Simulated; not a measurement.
# Phonon dispersion of AgCl

AgCl in the cubic space group Fm3̄m, a = 5.354 Å. Frequencies computed with LDA from force constants that density-functional perturbation theory gave on 4 × 4 × 4 wavevectors (a plane-wave cutoff of 420 eV and 8 × 8 × 8 k-points), at the computed lattice constants.

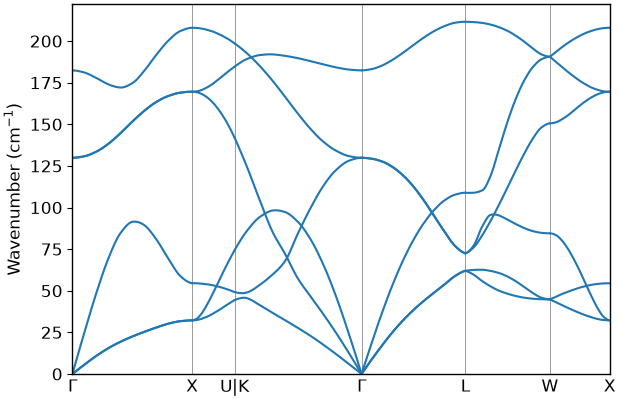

Six branches are drawn, three for each of the two atoms of the primitive cell. The top of the dispersion is 212 cm⁻¹, reached at L. The slopes of the acoustic branches next to Γ give speeds of sound towards X of 0.9 km/s for the two transverse waves and 4.0 km/s for the longitudinal one. Along Γ–X, for example, the two lowest branches coincide: they are the transverse acoustic pair, which reaches 32.2 cm⁻¹ at X. The zero-point energy comes to 20.1 meV per atom. The LO–TO splitting is included. It puts the highest mode at Γ, approached from X, at 182 cm⁻¹; without it all modes there would lie at 130 cm⁻¹ or below.

| point | frequencies (cm⁻¹) |
| --- | --- |
| Γ | 0.0 (3×), 130 (2×), 182 |
| X | 32.2 (2×), 54.5, 170 (2×), 208 |
| U, K | 44.4, 49.2, 74.3, 142, 185, 199 |
| L | 62.0 (2×), 72.5 (2×), 109, 212 |
| W | 44.8 (2×), 84.5, 151, 191 (2×) |

Run time: 77 s on 4 threads of Arm Neoverse V1, shared host (DFPT phonons, LDA, AgCl, 2 atoms, k-mesh 8×8×8, cutoff 420 eV, q-mesh 4×4×4).
